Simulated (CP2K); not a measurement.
**CH3F (fluoromethane), run twice**

Wanted: energy and forces of CH3F (fluoromethane), MNDO.

The calculation is run with CP2K 2026.2.

3 further runs of the same task are left out: 1 that didn't finish, 2 set aside as unsound or not needed.

**Measured values to compare with.**

From NIST CCCBDB, for the gas: dipole moment 1.85 D.

The runs below are set against these values where they give the same quantity.

### Step 1. The system as given

The species is CH3F (5 atoms), meant as a singlet with charge 0. SMILES: `CF`. The shape is that of a PBE0-D4/def2-TZVP optimisation.

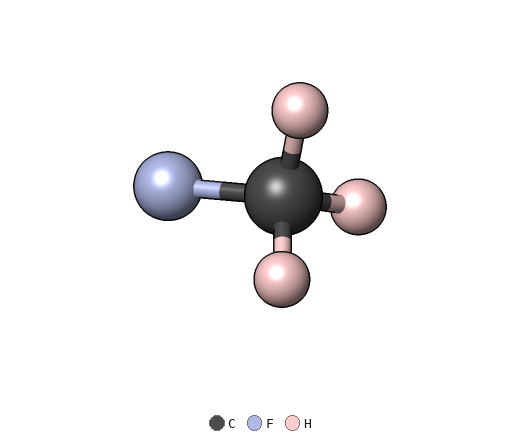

Viewed from a chosen angle; carbon dark grey, fluorine light blue, hydrogen pink.

### Step 2. The input as first written

File qs.inp:

```
&GLOBAL
    PROJECT qs
    RUN_TYPE ENERGY_FORCE
    PRINT_LEVEL MEDIUM
&END GLOBAL

&FORCE_EVAL
    METHOD Quickstep
    &DFT
        CHARGE 1
        MULTIPLICITY 1
        &QS
            METHOD MNDO
            EPS_DEFAULT 1.0E-10
            &SE
                &COULOMB
                    CUTOFF [angstrom] 50
                    RC_RANGE [angstrom] 0
                &END COULOMB
                &EXCHANGE
                    CUTOFF [angstrom] 50
                    RC_RANGE [angstrom] 0
                &END EXCHANGE
            &END SE
        &END QS
        &POISSON
            PERIODIC NONE
            POISSON_SOLVER ANALYTIC
        &END POISSON
        &SCF
            SCF_GUESS ATOMIC
            EPS_SCF 1.0E-07
            MAX_SCF 80
            ADDED_MOS 8
            &DIAGONALIZATION
                ALGORITHM STANDARD
            &END DIAGONALIZATION
            &MIXING
                METHOD DIRECT_P_MIXING
                ALPHA 0.4
            &END MIXING
        &END SCF
        &PRINT
            &MOMENTS
                PERIODIC F
                REFERENCE COM
                MAX_MOMENT 1
            &END MOMENTS
            &MO ON
                ENERGIES T
                OCCUPATION_NUMBERS T
                NDIGITS 6
                &EACH
                    QS_SCF 0
                &END EACH
                ADD_LAST NUMERIC
            &END MO
            &HIRSHFELD OFF
            &END HIRSHFELD
        &END PRINT
    &END DFT
    &SUBSYS
        &CELL
            ABC [angstrom] 18 17.5 17.8
            PERIODIC NONE
        &END CELL
        &COORD
            C     -0.050700     0.032900     0.007800
            F      1.094100    -0.710500    -0.168600
            H     -0.918700    -0.626900    -0.058000
            H     -0.104800     0.796000    -0.772000
            H     -0.019800     0.508500     0.990700
        &END COORD
        &TOPOLOGY
            &CENTER_COORDINATES
            &END CENTER_COORDINATES
        &END TOPOLOGY
    &END SUBSYS
    &PRINT
        &FORCES ON
        &END FORCES
    &END PRINT
&END FORCE_EVAL
```

Started as:

```bash
$ OMP_NUM_THREADS=1 cp2k.psmp qs.inp > qs.out
```

The program printed:

```text
CP2K| version string:                                       CP2K version 2026.2
 CP2K| Input file name                                                    qs.inp

[... 49 lines left out ...]
 ===== Routine Calling Stack =====

            2 qs_init_subsys
            1 CP2K

Program received signal SIGABRT: Process abort signal.

Backtrace for this error:
#0  0x5cf771b0f957 in ???
#1  0x5cf7923c4cac in __pthread_kill_implementation
#2  0x5cf79236bfb7 in raise
#3  0x5cf792355d37 in abort
#4  0x5cf7721e2d83 in ???
#5  0x5cf7721e4297 in ???
#6  0x5cf7721e4497 in ???
#7  0x5cf771db2323 in ???
#8  0x5cf771db5af3 in ???
#9  0x5cf771bb546f in ???
#10  0x5cf772496783 in ???
#11  0x5cf772499d0b in ???
#12  0x5cf771bb0db3 in ???
#13  0x5cf771baef13 in ???
#14  0x5cf792356573 in __libc_start_call_main
#15  0x5cf792356657 in __libc_start_main_impl
#16  0x5cf771baf06f in ???
#17  0xffffffffffffffff in ???
```

Run time: 0.16 s. Hardware: 1 thread of Arm Neoverse V2, shared host.

### Step 3. What went wrong

The job broke off with an error.

The log says `\___/            Use the LSD option for an odd number of electrons`. Cause: the electron count doesn't fit the spin or reference typed: an even count needs an odd multiplicity, an odd count an even one. To mend it: charge 0 in place of 1. That is the species meant; for the charge typed, the multiplicity would have to change.

### Step 4. Second attempt

File molecule.inp:

```
&FORCE_EVAL
   METHOD Quickstep
   &DFT
      &QS
         METHOD MNDO
         EPS_DEFAULT 1.0E-10
         &SE
            &COULOMB
               CUTOFF [angstrom] 50
               RC_RANGE [angstrom] 0
            &END COULOMB
            &EXCHANGE
               CUTOFF [angstrom] 50
               RC_RANGE [angstrom] 0
            &END EXCHANGE
         &END SE
      &END QS
      ! cluster boundary conditions
      &POISSON
         PERIODIC NONE
         POISSON_SOLVER ANALYTIC
      &END POISSON
      &SCF
         SCF_GUESS ATOMIC
         EPS_SCF 1.0E-07
         MAX_SCF 80
         ADDED_MOS 8
         &DIAGONALIZATION
            ALGORITHM STANDARD
         &END DIAGONALIZATION
         &MIXING
            METHOD DIRECT_P_MIXING
            ALPHA 0.4
         &END MIXING
      &END SCF
      ! extra output
      &PRINT
         &MOMENTS
            PERIODIC F
            REFERENCE COM
            MAX_MOMENT 1
         &END MOMENTS
         &MO ON
            ENERGIES T
            OCCUPATION_NUMBERS T
            NDIGITS 6
            &EACH
               QS_SCF 0
            &END EACH
            ADD_LAST NUMERIC
         &END MO
         &HIRSHFELD OFF
         &END HIRSHFELD
      &END PRINT
   &END DFT
   ! structure
   &SUBSYS
      &CELL
         ABC 18 17.5 17.8
         PERIODIC NONE
      &END CELL
      &COORD
         C     -0.050700     0.032900     0.007800
         F      1.094100    -0.710500    -0.168600
         H     -0.918700    -0.626900    -0.058000
         H     -0.104800     0.796000    -0.772000
         H     -0.019800     0.508500     0.990700
      &END COORD
      &TOPOLOGY
         &CENTER_COORDINATES
         &END CENTER_COORDINATES
      &END TOPOLOGY
   &END SUBSYS
   &PRINT
      &FORCES ON
      &END FORCES
   &END PRINT
&END FORCE_EVAL

&GLOBAL
   PROJECT molecule
   RUN_TYPE ENERGY_FORCE
   PRINT_LEVEL MEDIUM
&END GLOBAL
```

Started as:

```bash
$ OMP_NUM_THREADS=1 cp2k.psmp molecule.inp > molecule.out
```

The program printed:

```text
CP2K| version string:                                       CP2K version 2026.2
[...]
 GLOBAL| Method name                                                        CP2K
[...]
 GLOBAL| Run type                                                   ENERGY_FORCE
[...]
 *** WARNING in qs_environment.F:2210 :: More added MOs requested than     ***
 *** available. The full set of unoccupied MOs will be used. Use           ***
 *** 'ADDED_MOS -1' to always use all available MOs and to get rid of this ***
[...]
                             - Atoms:                                          5
[...]
                             - Spherical basis functions:                     11
[...]
 Number of electrons:                                                         14
[...]
     1 P_Mix/Diag. 0.40E+00    0.0     0.75131682       -20.7965014105 -2.08E+01
[...]
    14 DIIS/Diag.  0.36E-07    0.0     0.00000005       -23.9051756979 -2.42E-13
  *** SCF run converged in    14 steps ***
  Core-core repulsion energy [eV]:                            524.04942839240925
  Core Hamiltonian energy [eV]:                             -1067.79209663338997
  Two-electron integral energy [eV]:                         -213.50048766676059
  Electronic energy [eV]:                                   -1174.54234046677016
  Total energy [eV]:                                         -650.49291207436090
  Atomic reference energy [eV]:                               647.91092319073698
  Heat of formation [kcal/mol]:                               -59.54208286974953
[...]
 SE_DIPOLE| Moment [Debye]          1.59295854      -1.03434394      -0.24545874
 SE_DIPOLE| Derivative [a.u.]       0.00000000       0.00000000       0.00000000
 ENERGY| Total FORCE_EVAL ( QS ) energy [hartree]            -23.905175697914082
 FORCES| Atomic forces [hartree/bohr]
 FORCES|   Atom     x               y               z               |f|
 FORCES|      1  4.31027102E-02 -2.79114459E-02 -6.65267463E-03   5.17798274E-02
 FORCES|      2 -2.21192238E-02  1.43660964E-02  3.40388199E-03   2.65938188E-02
 FORCES|      3 -1.61206095E-02 -9.08367550E-03 -7.02256731E-04   1.85170293E-02
 FORCES|      4 -3.10344814E-03  1.35928343E-02 -1.20574474E-02   1.84330837E-02
 FORCES|      5 -1.75942888E-03  9.03619070E-03  1.60084968E-02   1.84667350E-02
 FORCES| Sum     4.16333634E-16 -5.55111512E-16 -6.24500451E-17
 FORCES| Total atomic force                                       6.96693975E-16
[...]
```

Run time: 0.2 s. Hardware: 1 thread of Arm Neoverse V2, shared host.

### Step 5. Summary of results

Level: MNDO.

```
                                 quantity           value
                             total energy    -23.90518 Eh
                            dipole moment          1.92 D
                              HOMO energy       -13.20 eV
                              LUMO energy         3.59 eV
                            HOMO–LUMO gap        16.79 eV
heat of formation at this unrelaxed shape  -59.5 kcal/mol
                 largest force on an atom      2.663 eV/Å
```

What this shows: The largest force is 2.66 eV/Å: the shape isn't a stationary point for this species at this level. The measured dipole moment is 1.85 D (NIST CCCBDB); the computed value is 0.07 D (4 %) too high.
